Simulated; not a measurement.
Run report: Zr$_{4}$O$_{8}$, single-point calculation

System: Zr$_{4}$O$_{8}$.
Method: RKS SPW92/def2-SVP.

Some settings of this run were made unusual or wrong on purpose. The geometry comes from this level: PBE-D4/def2-SVP. Figures and captions count atoms from 1; the log counts them from 0 in places.

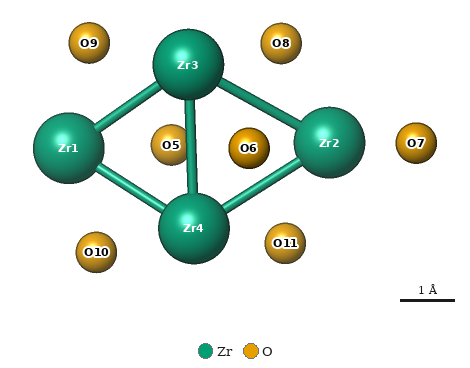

Figure 1. The structure as given in the input (ball-and-stick view, seen on its broad side; atoms are numbered from 1 in the order of the input). Sticks mark near contacts. Bond lengths as drawn: O–Zr 0.30 Å and Zr–Zr 2.84 to 3.11 Å.

## Input
```yaml
crystal:
  periodic: [false, false, false]
  atoms:
    - {symbol: Zr, position_ang: [-2.079106, -0.894128, -1.306285]}
    - {symbol: Zr, position_ang: [1.993642, 1.021907, 0.642406]}
    - {symbol: Zr, position_ang: [-1.117350, 1.015892, 0.579735]}
    - {symbol: Zr, position_ang: [0.507981, -1.472473, -0.283576]}
    - {symbol: O, position_ang: [-0.315451, 0.131752, -1.167025]}
    - {symbol: O, position_ang: [0.403831, -0.185490, 1.401625]}
    - {symbol: O, position_ang: [3.187725, 1.347201, 1.961783]}
    - {symbol: O, position_ang: [0.390668, 2.349090, 0.492863]}
    - {symbol: O, position_ang: [-2.718104, 0.911096, -0.666155]}
    - {symbol: O, position_ang: [-0.677267, -2.323715, -1.638616]}
    - {symbol: O, position_ang: [2.300098, -0.750033, -0.468716]}
    - {symbol: O, position_ang: [-2.029106, -0.594128, -1.306285]}
basis:
  gaussian: {orbitals: def2-SVP, point_charges: [{charge: -1.00, position_ang: [6.303, -0.503, -0.893]}]}
hamiltonian: {xc: {name: SPW92}}
accuracy: high
scf: {lower_state_search: off}
output: {forces: true}
```

Launched with:
```bash
dft run in.yaml --threads 4 --pin off --events-out ev --progress --plain --max-ram 6963MiB
```

## What the program printed
```
Functional definition: SPW92
  name "SPW92"
  cite "Dirac, Proc. Camb. Phil. Soc. 26, 376 (1930) doi:10.1017/S0305004100016108"
  cite "Slater, Phys. Rev. 81, 385 (1951) doi:10.1103/PhysRev.81.385"
  cite "Perdew & Wang, Phys. Rev. B 45, 13244 (1992) doi:10.1103/PhysRevB.45.13244"
  exchange = slater_x
  correlation = pw_c
these checks for a lower state are left out or cut short: stability, starts, cluster_reference, orbital_swaps, neighbouring_geometries, increment
5387 factors; integrals over basis functions are off by at most 1.5e-8 eV
mean field evaluation 1: about -19032.3829 eV, gradient 2.2e2 eV
mean field evaluation 2: about -16208.3468 eV, gradient 8.1e2 eV
mean field evaluation 4: about -18249.3301 eV, gradient 4.5e2 eV
mean field evaluation 8: about -19137.1736 eV, gradient 9.5e0 eV
mean field evaluation 16: about -19138.4327 eV, gradient 1.9e-6 eV
mean field -19138.43266780 eV, -703.3244280460 hartree, gradient 7.0e-8 eV, S^2 0.000000; 0 other end points of the search recorded, 0 dependent functions left out
the calculation of the forces begins
reference -19138.43267243 eV, -703.3244282162 hartree; 56, 56 occupied and 180, 180 virtual orbitals, 5387 factors
Total energy: -19138.43267243 eV, -703.3244282162 hartree
Atom 0 at    -2.079106    -0.894128    -1.306285 Å, force -2548.531030 -15200.019417     4.333055 eV/Å
Atom 1 at     1.993642     1.021907     0.642406 Å, force     1.949586    -0.000958     0.813449 eV/Å
Atom 2 at    -1.117350     1.015892     0.579735 Å, force     1.959016     1.616214    -1.892054 eV/Å
Atom 3 at     0.507981    -1.472473    -0.283576 Å, force     1.576172    -0.567514    -1.269317 eV/Å
Atom 4 at    -0.315451     0.131752    -1.167025 Å, force    -3.015227    -0.112777     0.930598 eV/Å
Atom 5 at     0.403831    -0.185490     1.401625 Å, force    -1.723135    -0.329251    -0.951453 eV/Å
Atom 6 at     3.187725     1.347201     1.961783 Å, force    -1.438276    -0.136095    -0.991470 eV/Å
Atom 7 at     0.390668     2.349090     0.492863 Å, force    -1.725309    -1.626975     0.135260 eV/Å
Atom 8 at    -2.718104     0.911096    -0.666155 Å, force     1.591191    -3.060487     0.951334 eV/Å
Atom 9 at    -0.677267    -2.323715    -1.638616 Å, force     3.760347    -1.452553     0.851454 eV/Å
Atom 10 at     2.300098    -0.750033    -0.468716 Å, force    -1.863560     0.008632     0.413350 eV/Å
Atom 11 at    -2.029106    -0.594128    -1.306285 Å, force  2547.492067 15205.642371    -3.273817 eV/Å
Dipole moment:    -0.377615    -0.451365     0.284627 e Å
Checks for a lower state left out: stability, starts, cluster_reference, orbital_swaps, neighbouring_geometries, increment
```

## What the run reported

- outcome: converged
- total energy: −19138.4327 eV
- largest force (length of the vector): 15417.564 eV/Å
- dipole moment: 3.14 D
- hardware: 4 threads of Arm Neoverse V1, 23 GiB of memory available, shared host
- wall time: 32 s (CPU time 2 min)
- peak memory: 1.6 GiB

## Diagnosis

A setting was made wrong on purpose: two atoms are placed far too close. The run converged all the same; its numbers are those of the faulty input and shouldn't be used.
